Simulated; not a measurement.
# GaFe₃: which moments are parallel?

GaFe₃ (space group Fm3̄m, No. 225). Collinear spins, PBEsol. Red arrows stand for moments up, blue ones for moments down; the arrows' direction in space is only a way to draw them. Other atoms are drawn small. Thin lines mark a cell that repeats in the calculation.

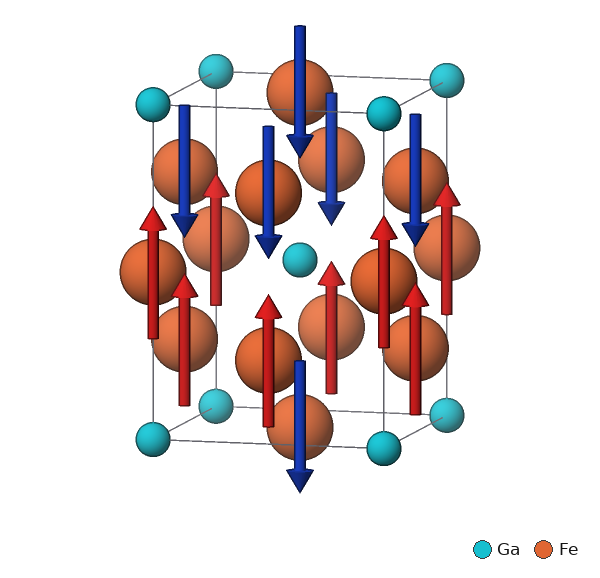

The Fe atoms carry 1.89 to 2.33 μB each, as the program attributes them to the atoms. Counted once each, as many moments point up as down, so the order is antiferromagnetic; the picture shows some atoms more than once. One run doesn't tell whether another order has a lower energy.

The run (SCF, PBEsol, spin-polarised, GaFe3, 8 atoms, k-mesh 12×6×12, cutoff 420 eV) took 53 s on 4 threads of Arm Neoverse V1, shared host.
